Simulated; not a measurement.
# YN: zone-centre modes as displacements

YN (space group P6₃/mmc, No. 194); a = 3.990 Å and c = 4.865 Å. The arrows show how the atoms move in two of the vibrations at the zone centre; half a period later all arrows turn round. Modes computed with PBEsol by linear response (a plane-wave cutoff of 1143 eV and 6 × 6 × 6 k-points), at the computed lattice constants.

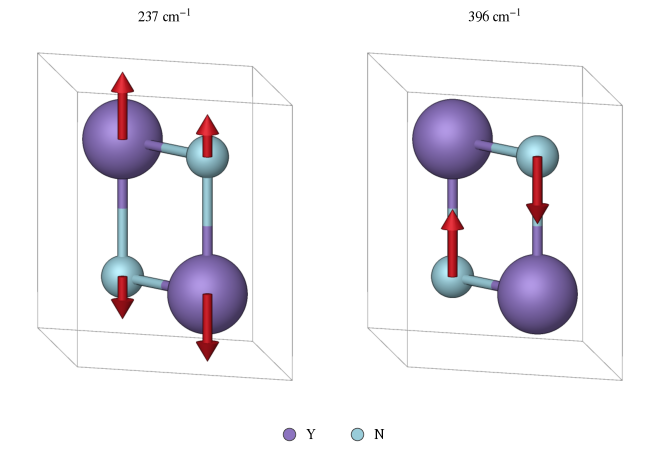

- The mode at 237 cm⁻¹: Y has 94 % of the kinetic energy.
- The mode at 396 cm⁻¹: N has 94 % of the kinetic energy.

YN normally takes another structure (Fm3̄m).

Run time: 53 s on 4 threads of Arm Neoverse N1, shared host (DFPT phonons, PBEsol, YN, 4 atoms, k-mesh 6×6×6, cutoff 1142.9 eV).
